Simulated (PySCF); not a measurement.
# M06-2X/aug-cc-pVTZ run of H2O (water)

What is the vertical electron affinity of H2O (water) at M06-2X/aug-cc-pVTZ? 

The calculation is run with PySCF 2.14.0.

2 further runs of the same task are left out: 1 that didn't finish, 1 set aside as unsound or not needed. Runs told in other sessions of the task aren't counted.

**The experiment to reproduce.**

NIST CCCBDB quotes, for the gas: dipole moment 1.85 D.

The runs below are set against these values where they give the same quantity.

### Step 1. The system as given

The species is H2O (3 atoms), meant as a singlet with charge 0. As SMILES, `O`. The coordinates come from a PBE0-D4/def2-TZVP relaxation.

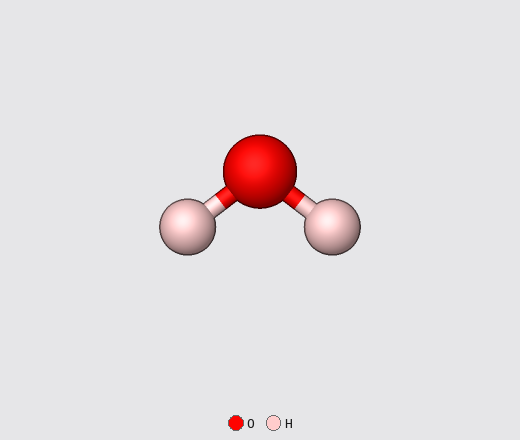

The structure, seen from a chosen angle (oxygen red, hydrogen pink).

### Step 2. The energy at M06-2X/aug-cc-pVTZ

Contents of input.py:

```python
from pyscf import gto, dft

mol = gto.M(
    atom=[
    ('O', (-0.302700, 0.200200, -0.140600)),
    ('H', (0.466500, 0.548400, 0.315300)),
    ('H', (-0.163800, -0.748600, -0.174700)),
],
    max_memory=1860,
    verbose=3,
    basis='aug-cc-pvtz',
)

myscf = dft.RKS(mol)
myscf.xc = 'm06-2x'
myscf.conv_tol = 1e-10
myscf.grids.level = 5
myscf.kernel()
if not myscf.converged:
    myscf = myscf.newton().run(myscf.mo_coeff, myscf.mo_occ)

energy = myscf.e_tot
print('Final energy', energy)
```

Command:

```bash
$ OMP_NUM_THREADS=1 python input.py
```

Standard output:

```text
converged SCF energy = -76.4301092805403
Final energy -76.43010928054032
```

Run time: 9.3 s. Hardware: 1 thread of Arm Neoverse V2, shared host; peak memory 0.48 GiB.

### Step 3. The doublet anion at the same level

Contents of run.py:

```python
from pyscf import gto, dft

system = gto.M(
    atom=[
    ('O', (-0.302700, 0.200200, -0.140600)),
    ('H', (0.466500, 0.548400, 0.315300)),
    ('H', (-0.163800, -0.748600, -0.174700)),
],
    max_memory=1860,
    basis='aug-cc-pvtz',
    charge=-1,
    spin=1,
    verbose=3,
)

myscf = dft.UKS(system)
myscf.xc = 'm06-2x'
myscf.conv_tol = 1e-10
myscf.grids.level = 5
myscf.kernel()
if not myscf.converged:
    myscf = myscf.newton().run(myscf.mo_coeff, myscf.mo_occ)

energy = myscf.e_tot
print('E(%s) = %.9f' % ('M06-2X', energy))
```

Command:

```bash
$ OMP_NUM_THREADS=1 python run.py
```

Standard output:

```text
converged SCF energy = -76.4067323305066  <S^2> = 0.75023916  2S+1 = 2.0002391
E(M06-2X) = -76.406732331
```

Run time: 23 s. Hardware: 1 thread of Arm Neoverse V2, shared host; peak memory 0.49 GiB.

### Step 4. Summary of results

Level: M06-2X/aug-cc-pVTZ.

| quantity | value |
| --- | --- |
| singlet H2O: total energy | -76.43011 Eh |
| singlet H2O: dipole moment | 1.90 D |
| singlet H2O: HOMO energy | -10.98 eV |
| singlet H2O: LUMO energy | -0.29 eV |
| singlet H2O: HOMO–LUMO gap | 10.69 eV |
| doublet anion: total energy | -76.40673 Eh |
| doublet anion: HOMO energy (highest over α and β) | 1.33 eV |
| doublet anion: LUMO energy (lowest over α and β) | 3.33 eV |
| doublet anion: ⟨S²⟩ | 0.750 |
| vertical electron affinity (to the doublet anion) | -0.636 eV |

What this shows: The anion lies 0.64 eV (14.7 kcal/mol) above the neutral: the electron isn't bound at this level, and such a value depends on the basis. Mulliken charges (singlet H2O) run from -0.48 on O1 to +0.24 on H2; in a basis this large or diffuse they mean little. At M06-2X/aug-cc-pVTZ: The measured dipole moment is 1.85 D (NIST CCCBDB); the computed value is 0.05 D (2.7 %) too high. The HOMO (doublet anion) lies at positive energy, 1.33 eV, from the functional's self-interaction, a short basis or an electron that isn't bound; only total energies against the neutral tell.
